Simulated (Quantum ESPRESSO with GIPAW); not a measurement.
# Why F(4) and F(3) differ in the NMR of KBF₄

KBF₄ in the triclinic space group P1. The magnetic shielding tensors come from a GIPAW calculation (PBEsol, Quantum ESPRESSO), after the atoms had been relaxed in the given cell. The method adds up four parts: the currents of the core electrons, of the valence electrons as smooth waves, and two corrections for what these waves miss close to the nucleus, one diamagnetic and one paramagnetic.

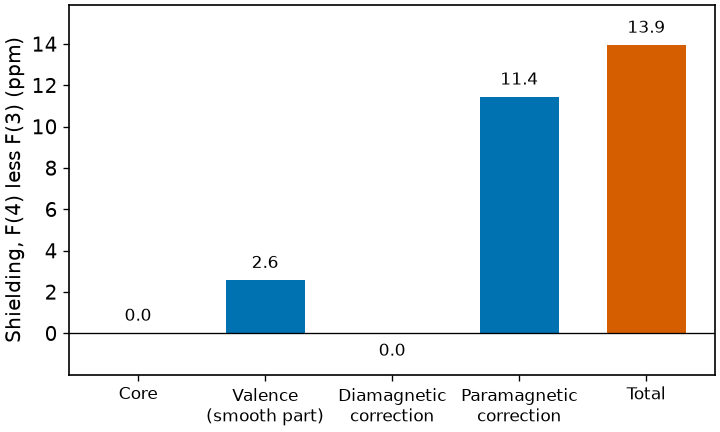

| site | neighbours | core | valence | diamagnetic corr. | paramagnetic corr. | shielding (ppm) |
| --- | --- | --- | --- | --- | --- | --- |
| F(3) | one B and two K at 1.41 to 2.68 Å | 305.8 | 92.6 | 43.4 | −146.5 | 295.3 |
| F(1) | one B and two K at 1.40 to 2.97 Å | 305.8 | 94.0 | 43.3 | −140.6 | 302.5 |
| F(2) | one B and two K at 1.41 to 2.92 Å | 305.8 | 94.2 | 43.4 | −139.7 | 303.7 |
| F(4) | one B and two K at 1.40 to 2.91 Å | 305.8 | 95.2 | 43.3 | −135.1 | 309.2 |

F(4) is shielded by 13.9 ppm more than F(3). Most of this, 11.4 ppm, comes from the paramagnetic correction. The core, though it shields strongly, is taken from the free atom and drops out of the difference. Paramagnetic currents need empty states that the field can mix in, so they answer to bonding far more than diamagnetic ones do. The structure is taken as given: this run doesn't tell whether it is the form that the compound takes at room conditions.

Measured cost of this study's runs, whether or not they are used above (PBEsol, KBF4, 6 atoms, k-mesh 4×4×4, cutoff 55 Ry), all on 4 MPI ranks of AMD EPYC 7R43 (Zen 3), shared host:

| program | run | wall time |
| --- | --- | --- |
| Quantum ESPRESSO | SCF | 25 s |
| Quantum ESPRESSO's gipaw.x | NMR shieldings | 5.4 min |

Each time is that of one step. Some steps read the files of earlier runs, which need not all be listed here.

[This study's Quantum ESPRESSO runs used a patched development version (8.0dev).]
